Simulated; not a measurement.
# Geometry relaxation, with input and output: Al16CN16O2 (part 1 of 3)

The run: geometry relaxation of Al16CN16O2 (slab, 35 atoms in the cell). Method and program: DFT PBE+D3(BJ), scalar-relativistic, plane waves, PAW, no spin polarisation.

The structure derives from an entry of the Crystallography Open Database. The input holds or restrains some coordinates. Forces given for the steps count only the free coordinates. It belongs to a series of runs on one base structure; here: 1 CO2 a cell, flat, over a top Al site.

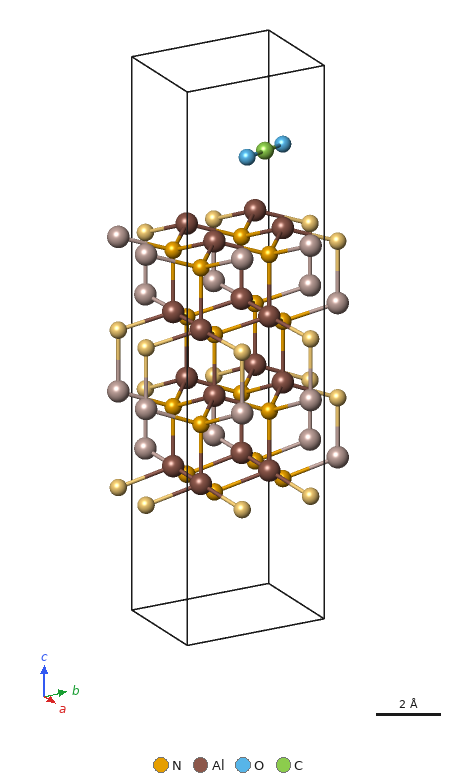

**Figure 1.** The input geometry (ball-and-stick view of the cell of the calculation, with the vacuum cut short, seen slightly off an axis; neighbours outside the cell are drawn fainter). An atom can appear more than once, as a periodic image.

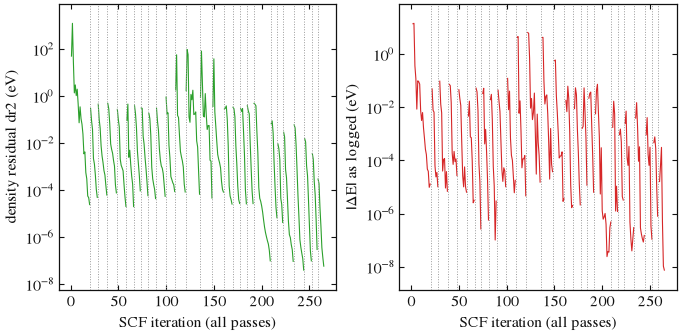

**Figure 2.** Convergence of the self-consistent field: density residual dr2 and size of the energy change against the SCF iteration. The dotted lines part the SCF passes of the relaxation: geometry steps, rejected trials and re-solves on a re-selected basis. The 27 passes take 6 to 20 iterations each, 265 in all.

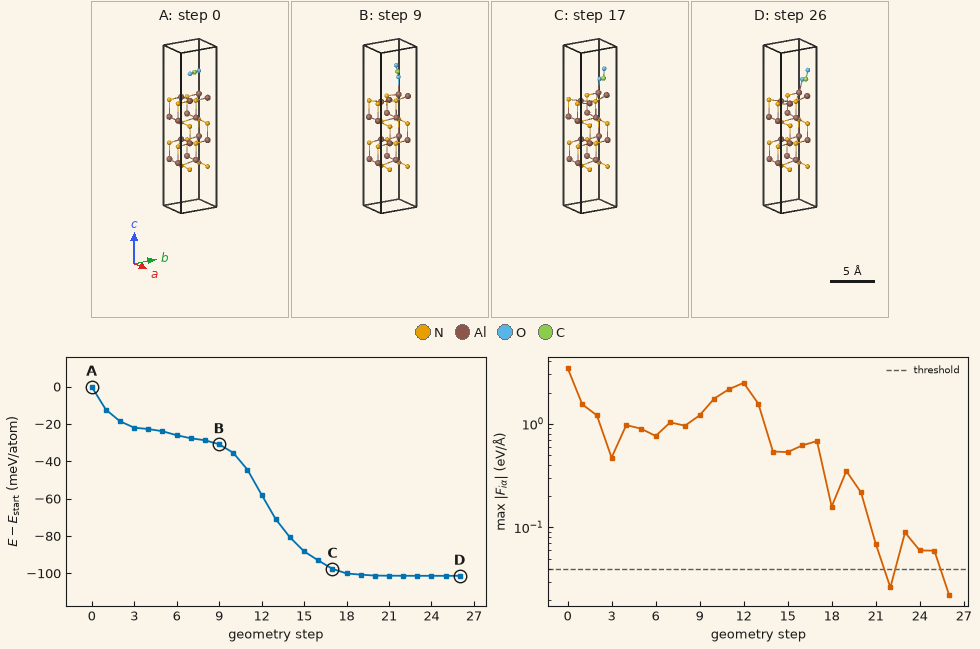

**Figure 3.** Frames of the restrained relaxation (ball-and-stick view of the cell of the calculation, with the vacuum cut short (origin shifted), seen slightly off an axis) above the curves, on which the letters mark them (the first geometry is step 0 here and step 1 in the log).

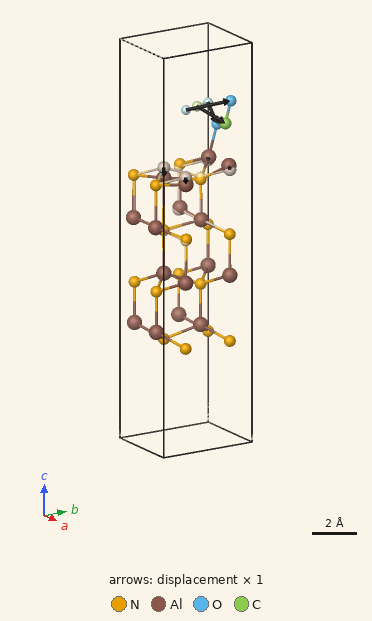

**Figure 4.** Start (faint) and end (solid) with the displacements as black arrows, at true length (ball-and-stick view of the cell of the calculation, with the vacuum cut short (origin shifted), seen slightly off an axis). The largest move is that of O35, 2.12 Å. Largest moves by element: O 2.12 Å, C 1.70 Å, Al 0.49 Å, N 0.14 Å. The cell stays as it was. Distances before and after: Al32–O33 2.680 → 1.766 Å, N19–Al31 2.982 → 2.431 Å, O33–C34 1.238 → 1.413 Å, Al24–N28 1.980 → 1.888 Å. New bonds form: Al32–O33 (2.68 → 1.77 Å). Among the angles that change: O33–C34–O35 180.0° → 120.4°, Al21–N25–Al31 106.1° → 91.6°, Al23–N27–Al31 106.1° → 92.5°. Over 26 geometry steps the energy falls by 101 meV per atom. Largest force component: 3.5 eV/Å at the start, 0.022 eV/Å at the end. (Atoms are counted from 1 in the order of the input.)

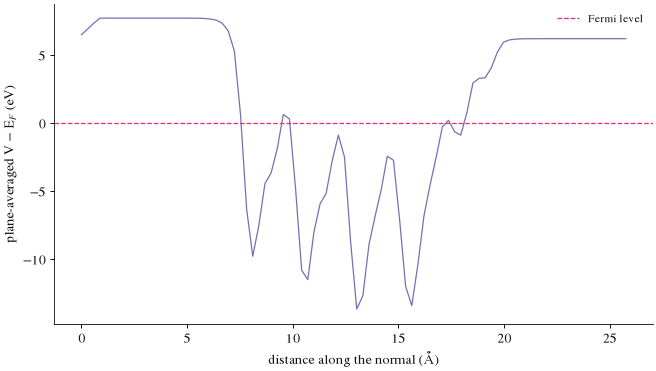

**Figure 5.** Plane average of the electrostatic potential energy of an electron across the cell, from the Fermi level. The vacuum level lies 6.21 eV above the Fermi level on the upper side and 7.72 eV on the lower.

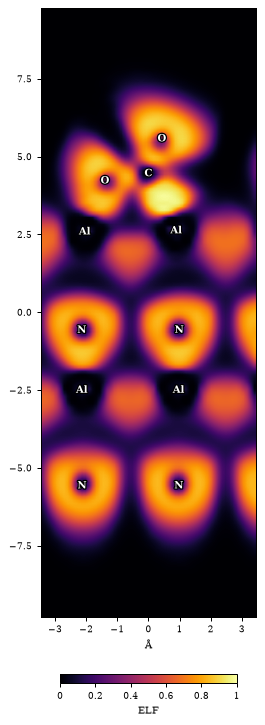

**Figure 6.** Electron localisation function on the (010) plane of the calculation cell, a cut from vacuum to vacuum. C–O (1.21 Å): the ELF peaks at about 0.85 between the atoms (inside overlapping PAW spheres, so only a guide); a multiple bond by its length, whose ELF region spreads away from the axis. Al–O (1.77 Å): the ELF is about 0.85 at the midpoint. The fields are those of the smooth PAW valence density.

The input and output of the run follow.

**Input**
```yaml
crystal:
  lattice:
    - [6.2188310357, 0.0, 0.0]
    - [-3.1094155179, 5.3856656588, 0.0]
    - [0.0, 0.0, 26.0562460798]
  atoms:
    - { symbol: "N", position: [0.1666666667, 0.3333333333, 0.3070281105] }
    - { symbol: "N", position: [0.1666666667, 0.8333333333, 0.3070281105] }
    - { symbol: "N", position: [0.6666666667, 0.3333333333, 0.3070281105] }
    - { symbol: "N", position: [0.6666666667, 0.8333333333, 0.3070281105] }
    - { symbol: Al, position: [0.3333333333, 0.1666666667, 0.3295973337] }
    - { symbol: Al, position: [0.3333333333, 0.6666666667, 0.3295973337] }
    - { symbol: Al, position: [0.8333333333, 0.1666666667, 0.3295973337] }
    - { symbol: Al, position: [0.8333333333, 0.6666666667, 0.3295973337] }
    - { symbol: "N", position: [0.3333333333, 0.1666666667, 0.4025672865] }
    - { symbol: "N", position: [0.3333333333, 0.6666666667, 0.4025672865] }
    - { symbol: "N", position: [0.8333333333, 0.1666666667, 0.4025672865] }
    - { symbol: "N", position: [0.8333333333, 0.6666666667, 0.4025672865] }
    - { symbol: Al, position: [0.1666666667, 0.3333333333, 0.4251365098] }
    - { symbol: Al, position: [0.1666666667, 0.8333333333, 0.4251365098] }
    - { symbol: Al, position: [0.6666666667, 0.3333333333, 0.4251365098] }
    - { symbol: Al, position: [0.6666666667, 0.8333333333, 0.4251365098] }
    - { symbol: "N", position: [0.1666666667, 0.3333333333, 0.5001553075] }
    - { symbol: "N", position: [0.1666666667, 0.8333333333, 0.5001553075] }
    - { symbol: "N", position: [0.6666666667, 0.3333333333, 0.5001553075] }
    - { symbol: "N", position: [0.6666666667, 0.8333333333, 0.5001553075] }
    - { symbol: Al, position: [0.3333333333, 0.1666666667, 0.5187729284] }
    - { symbol: Al, position: [0.3333333333, 0.6666666667, 0.5187729284] }
    - { symbol: Al, position: [0.8333333333, 0.1666666667, 0.5187729284] }
    - { symbol: Al, position: [0.8333333333, 0.6666666667, 0.5187729284] }
    - { symbol: "N", position: [0.3333333333, 0.1666666667, 0.5947781615] }
    - { symbol: "N", position: [0.3333333333, 0.6666666667, 0.5947781615] }
    - { symbol: "N", position: [0.8333333333, 0.1666666667, 0.5947781615] }
    - { symbol: "N", position: [0.8333333333, 0.6666666667, 0.5947781615] }
    - { symbol: Al, position: [0.1666666667, 0.3333333333, 0.6146090789] }
    - { symbol: Al, position: [0.1666666667, 0.8333333333, 0.6146090789] }
    - { symbol: Al, position: [0.6666666667, 0.3333333333, 0.6146090789] }
    - { symbol: Al, position: [0.6666666667, 0.8333333333, 0.6146090789] }
    - { symbol: O, position: [0.6666666667, 0.8333333333, 0.717463496] }
    - { symbol: C, position: [0.7329110453, 0.675912163, 0.717463496] }
    - { symbol: O, position: [0.799155424, 0.5184909927, 0.717463496] }
basis:
  ecutwfc: 420
kpoints:
  mp_grid: { grid: [3, 3, 1] }
hamiltonian:
  xc: pbe
  dispersion: d3bj
scf:
  occupations: { method: gaussian, width: 0.05 }
output:
  forces: true
  eigenvalues: true
  write_density: true
  write_potential: true
  elf: true
  volumetric_format: npy
relax:
  adjacent_minimum: "off"
  f_tol: 0.04
  max_steps: 100
  constraints: [{ sites: [0, 1, 2, 3, 4, 5, 6, 7, 8, 9, 10, 11, 12, 13, 14, 15] }]
efield:
  axis: 3
  dipole_correction: true
  ramp_width: 0.04
```

Launched with:
```bash
dft run input.yaml --threads 4 --pin off --max-ram 10240MiB --backend cpu --events-out ev --progress --plain --runs-dir out
```

**The program's output**
```
Engine: dft, aarch64-unknown-linux-gnu
Pseudopotentials: kind: paw
Pseudopotential: N, paw, valence charge 5, recommended cutoff 420 eV (normal), N.paw
Pseudopotential: Al, paw, valence charge 3, recommended cutoff 420 eV (normal), Al.paw
Pseudopotential: O, paw, valence charge 6, recommended cutoff 420 eV (normal), O.paw
Pseudopotential: C, paw, valence charge 4, recommended cutoff 420 eV (normal), C.paw
Functional definition: PBE
  parameter kappa = 0.804
  parameter beta = 0.06672455060314922
  exchange = pbe_x(kappa = kappa, mu = beta*pi^2/3)
  correlation = pbe_c(beta = beta)
Crystal: 35 atoms, lattice volume = 872.690 Å³
Basis set: ecut = 420 eV, 17109 PW (Γ), exchange–correlation on 90×90×360 points (8 copies of the dense FFT grid, shifted against one another)
Bands: 107, of which v1, the nominal top of the filled ones, is band 72 counted from 1 (71 counted from 0)
Symmetry: 1 space group operations
Space group: P1 (ITA 1), of the structure as read, at distance tolerance 9.6e-5 Å
k-points: 5 of 9 (time reversal used)
Non-local potential: N, projectors of the file, l = 0: 2, l = 1: 2, l = 2: 1
Non-local potential: Al, projectors of the file, l = 0: 2, l = 1: 2, l = 2: 1
Non-local potential: O, projectors of the file, l = 0: 2, l = 1: 2, l = 2: 1
Non-local potential: C, projectors of the file, l = 0: 2, l = 1: 2, l = 2: 1
PAW form: soft (Blöchl's): semilocal exchange-correlation on the pseudo side does not see the compensation charge
PAW one-centre angular grid: N, 110 points (default); XC on 64 Gauss nodes
PAW one-centre angular grid: Al, 110 points (default); XC on 64 Gauss nodes
PAW one-centre angular grid: O, 110 points (default); XC on 64 Gauss nodes
PAW one-centre angular grid: C, 110 points (default); XC on 64 Gauss nodes
Initial density: superposition of atomic densities (neutral atoms: chi_scale 0, normalization atom), corrected by the library's trained network
Initial wavefunctions: pseudopotential atomic-orbital guess
Functional: x = pbe(κ = 0.804, μ = 0.2195149727645171), c = pbe(β = 0.06672455060314922)
SCF iter   1: F=—  HF=-16165.207176 eV  |F-HF|=—  |Δ(HF+E_count)|=         —  Δρ=1.73e-2  dr2=5.04e1  ethr=1.77e-3  p=0.466 e·Å  D=9.66e-2 V/Å  ΔV_dip=-2.52 eV  dr2_dipole=3.21e1  V_vac-E_F(+/−)=4.76/7.27 eV  ⟨swp⟩=7.6  Hψ=2832  notcnv=0  defer=105
efield: sawtooth ramp at fractional position 0.9922 (placed from the atoms, in the widest stretch of the axis that holds none; the zero of the levels goes with the place), width 0.0400; the density the first Hamiltonian is built on has a dipole p = 0.466 e·Å; the dipole correction subtracts the counter field D = 9.66e-2 V/Å, which shifts the + side's vacuum level by -2.52 eV against the − side's; the planar-averaged density in the ramp window peaks in size at 1.6e-5 e/Å³
preconditioner: auto → LDOS  [insulator: Δε(μ)=0.238 eV  Ē_g=11.710 eV  σ=0.050 eV  W_gap=0.51  n_scr=94 (ndim 8)  ℏωp=14.9 eV  f_vac=0.509  D(μ)=5.36/eV (n_scr^D=8)  ε∞_Penn≈2.6  β→1.0]
SCF iter   2: F=—  HF=-16179.079522 eV  |F-HF|=—  |Δ(HF+E_count)|=    1.39e1  Δρ=9.08e-2  dr2=1.25e3  ethr=1.77e-3  p=1.278 e·Å  D=2.65e-1 V/Å  ΔV_dip=-6.90 eV  dr2_dipole=8.34e2  V_vac-E_F(+/−)=1.27/8.17 eV  ⟨swp⟩=4.0  Hψ=1048  notcnv=0  defer=139  recentre
SCF iter   3: F=—  HF=-16164.720199 eV  |F-HF|=—  |Δ(HF+E_count)|=    1.44e1  Δρ=1.33e-2  dr2=2.86e1  ethr=1.77e-3  p=0.515 e·Å  D=1.07e-1 V/Å  ΔV_dip=-2.78 eV  dr2_dipole=1.87e1  V_vac-E_F(+/−)=4.62/7.40 eV  ⟨swp⟩=3.2  Hψ=1065  notcnv=0  defer=123
SCF iter   4: F=—  HF=-16164.357414 eV  |F-HF|=—  |Δ(HF+E_count)|=   3.63e-1  Δρ=7.12e-3  dr2=1.37e0  ethr=1.77e-3  p=0.630 e·Å  D=1.31e-1 V/Å  ΔV_dip=-3.41 eV  dr2_dipole=3.31e-1  V_vac-E_F(+/−)=4.16/7.56 eV  ⟨swp⟩=1.2  Hψ=621  notcnv=0  defer=127
SCF iter   5: F=—  HF=-16164.237495 eV  |F-HF|=—  |Δ(HF+E_count)|=   1.20e-1  Δρ=6.05e-3  dr2=2.99e0  ethr=9.53e-4  p=0.646 e·Å  D=1.34e-1 V/Å  ΔV_dip=-3.49 eV  dr2_dipole=1.98e0  V_vac-E_F(+/−)=4.03/7.52 eV  ⟨swp⟩=2.2  Hψ=435  notcnv=0  defer=130  recentre
SCF iter   6: F=—  HF=-16164.246038 eV  |F-HF|=—  |Δ(HF+E_count)|=   8.54e-3  Δρ=6.33e-3  dr2=1.05e0  ethr=9.53e-4  p=0.670 e·Å  D=1.39e-1 V/Å  ΔV_dip=-3.62 eV  dr2_dipole=2.75e-1  V_vac-E_F(+/−)=3.93/7.54 eV  ⟨swp⟩=2.0  Hψ=629  notcnv=0  defer=134
SCF iter   7: F=—  HF=-16164.146711 eV  |F-HF|=—  |Δ(HF+E_count)|=   9.93e-2  Δρ=4.90e-3  dr2=1.97e0  ethr=7.27e-4  p=0.674 e·Å  D=1.40e-1 V/Å  ΔV_dip=-3.64 eV  dr2_dipole=1.31e0  V_vac-E_F(+/−)=3.92/7.56 eV  ⟨swp⟩=2.0  Hψ=528  notcnv=0  defer=138  recentre
SCF iter   8: F=—  HF=-16164.055000 eV  |F-HF|=—  |Δ(HF+E_count)|=   9.17e-2  Δρ=3.52e-3  dr2=4.55e-1  ethr=7.27e-4  p=0.730 e·Å  D=1.51e-1 V/Å  ΔV_dip=-3.94 eV  dr2_dipole=2.05e-1  V_vac-E_F(+/−)=3.67/7.62 eV  ⟨swp⟩=2.0  Hψ=668  notcnv=0  defer=140
SCF iter   9: F=—  HF=-16163.980890 eV  |F-HF|=—  |Δ(HF+E_count)|=   7.41e-2  Δρ=2.26e-3  dr2=7.34e-2  ethr=3.16e-4  p=0.808 e·Å  D=1.68e-1 V/Å  ΔV_dip=-4.37 eV  dr2_dipole=1.13e-3  V_vac-E_F(+/−)=3.29/7.65 eV  ⟨swp⟩=3.0  Hψ=799  notcnv=0  defer=140
SCF iter  10: F=—  HF=-16163.973321 eV  |F-HF|=—  |Δ(HF+E_count)|=   7.57e-3  Δρ=1.57e-3  dr2=3.50e-1  ethr=5.10e-5  p=0.813 e·Å  D=1.69e-1 V/Å  ΔV_dip=-4.39 eV  dr2_dipole=2.02e-1  V_vac-E_F(+/−)=3.28/7.67 eV  ⟨swp⟩=2.6  Hψ=977  notcnv=0  defer=139  recentre
SCF iter  11: F=—  HF=-16163.976509 eV  |F-HF|=—  |Δ(HF+E_count)|=   3.19e-3  Δρ=1.97e-3  dr2=1.10e-1  ethr=5.10e-5  p=0.788 e·Å  D=1.63e-1 V/Å  ΔV_dip=-4.26 eV  dr2_dipole=5.38e-2  V_vac-E_F(+/−)=3.39/7.65 eV  ⟨swp⟩=2.0  Hψ=702  notcnv=0  defer=139
SCF iter  12: F=—  HF=-16163.970158 eV  |F-HF|=—  |Δ(HF+E_count)|=   6.35e-3  Δρ=1.12e-3  dr2=6.35e-2  ethr=5.10e-5  p=0.796 e·Å  D=1.65e-1 V/Å  ΔV_dip=-4.30 eV  dr2_dipole=3.63e-2  V_vac-E_F(+/−)=3.36/7.66 eV  ⟨swp⟩=2.0  Hψ=741  notcnv=0  defer=139
SCF iter  13: F=—  HF=-16163.968477 eV  |F-HF|=—  |Δ(HF+E_count)|=   1.68e-3  Δρ=7.51e-4  dr2=2.41e-2  ethr=4.41e-5  p=0.802 e·Å  D=1.66e-1 V/Å  ΔV_dip=-4.33 eV  dr2_dipole=1.30e-2  V_vac-E_F(+/−)=3.34/7.67 eV  ⟨swp⟩=1.0  Hψ=396  notcnv=0  defer=139
SCF iter  14: F=—  HF=-16163.969161 eV  |F-HF|=—  |Δ(HF+E_count)|=   6.84e-4  Δρ=4.38e-4  dr2=3.52e-3  ethr=1.68e-5  p=0.806 e·Å  D=1.67e-1 V/Å  ΔV_dip=-4.36 eV  dr2_dipole=5.77e-4  V_vac-E_F(+/−)=3.32/7.68 eV  ⟨swp⟩=2.0  Hψ=535  notcnv=0  defer=139
SCF iter  15: F=—  HF=-16163.968896 eV  |F-HF|=—  |Δ(HF+E_count)|=   2.64e-4  Δρ=3.70e-4  dr2=4.22e-3  ethr=2.44e-6  p=0.805 e·Å  D=1.67e-1 V/Å  ΔV_dip=-4.35 eV  dr2_dipole=2.09e-3  V_vac-E_F(+/−)=3.33/7.68 eV  ⟨swp⟩=2.0  Hψ=669  notcnv=0  defer=139
SCF iter  16: F=—  HF=-16163.968731 eV  |F-HF|=—  |Δ(HF+E_count)|=   1.66e-4  Δρ=1.73e-4  dr2=5.60e-4  ethr=2.44e-6  p=0.806 e·Å  D=1.67e-1 V/Å  ΔV_dip=-4.36 eV  dr2_dipole=7.55e-5  V_vac-E_F(+/−)=3.32/7.68 eV  ⟨swp⟩=1.4  Hψ=496  notcnv=0  defer=139
SCF iter  17: F=—  HF=-16163.968778 eV  |F-HF|=—  |Δ(HF+E_count)|=   4.75e-5  Δρ=8.82e-5  dr2=3.03e-4  ethr=3.89e-7  p=0.807 e·Å  D=1.67e-1 V/Å  ΔV_dip=-4.36 eV  dr2_dipole=1.37e-4  V_vac-E_F(+/−)=3.32/7.68 eV  ⟨swp⟩=2.0  Hψ=491  notcnv=0  defer=139
SCF iter  18: F=—  HF=-16163.968818 eV  |F-HF|=—  |Δ(HF+E_count)|=   3.92e-5  Δρ=7.51e-5  dr2=5.62e-5  ethr=2.10e-7  p=0.807 e·Å  D=1.67e-1 V/Å  ΔV_dip=-4.36 eV  dr2_dipole=2.52e-6  V_vac-E_F(+/−)=3.32/7.68 eV  ⟨swp⟩=1.4  Hψ=398  notcnv=0  defer=139
SCF iter  19: F=—  HF=-16163.968827 eV  |F-HF|=—  |Δ(HF+E_count)|=   9.77e-6  Δρ=5.57e-5  dr2=4.79e-5  ethr=2.78e-8  p=0.807 e·Å  D=1.67e-1 V/Å  ΔV_dip=-4.36 eV  dr2_dipole=1.26e-5  V_vac-E_F(+/−)=3.32/7.68 eV  ⟨swp⟩=39.8  Hψ=8343  notcnv=0
SCF iter  20: F=-16163.968815 eV  HF=-16163.968840 eV  |F-HF|=2.49e-5  |Δ(HF+E_count)|=   1.30e-5  Δρ=3.30e-5  dr2=2.42e-5  ethr=2.78e-8  p=0.806 e·Å  D=1.67e-1 V/Å  ΔV_dip=-4.36 eV  dr2_dipole=8.34e-6  V_vac-E_F(+/−)=3.32/7.68 eV  ⟨swp⟩=20.2  Hψ=5450  notcnv=0
SCF 1 converged in 20 iterations: F = -16163.968815 eV  dr2 = 2.42e-5
  greatest PAW one-centre occupation: 0.885 electrons in one spin orbital (limit 2), on the O atom at site 34 (counted from 0), in its partial waves of l = 0
relax step   1: F+E_penalty+E_count = -16163.96881540 eV  Δ(F+E_penalty+E_count) = +0.000e0 eV  max|allowed force component| = 3.465e0 eV/Å  Δτ_max = 0.0000 Å  (20 SCF iters, dr2 threshold 4.00e-5 eV, accepted)
Initial density: handed on by an earlier stage of this run
Initial wavefunctions: those handed on with the density
iter 1 solved again at ethr=2.04e-4 eV; its pass at ethr=3.10e-3 eV (dr2=2.93e-1 eV) is discarded
```

Time and hardware: the PBE+D3(BJ) relaxation behind this (35 atoms in its input) took 12 min (wall time) on 4 threads of Arm Neoverse V1, with a peak memory of 2.2 GiB. The host was shared, and the program was a development build.
